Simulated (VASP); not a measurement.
# Electronic density of states of SnTe

SnTe (space group Fm3̄m, No. 225), with a = 6.357 Å. Computed with optB86b-vdW in VASP (8 × 8 × 8 k-points). The cell was relaxed with optB86b-vdW. Zero is the Fermi level.

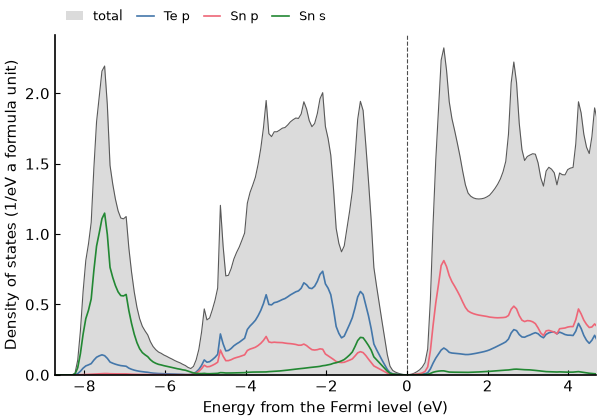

The density of states at the Fermi level is 0 per eV and formula unit. The Fermi level lies in a dip, since the 2 eV below it average 0.87. From about −8.2 eV up to zero the filled states follow one another without a break and hold 8 electrons a formula unit. The run's other 12 electrons a formula unit lie deeper. What lies between the atoms' spheres is in the total alone. Spin–orbit coupling is left out; with Te and Sn in the crystal it would split and shift some of these bands.

The run (VASP, SCF and DOS, optB86b-vdW, SnTe, 2 atoms, k-mesh 8×8×8, cutoff 400 eV) took 26 s on 2 MPI ranks of Intel Xeon 6975P-C (Granite Rapids), shared host.
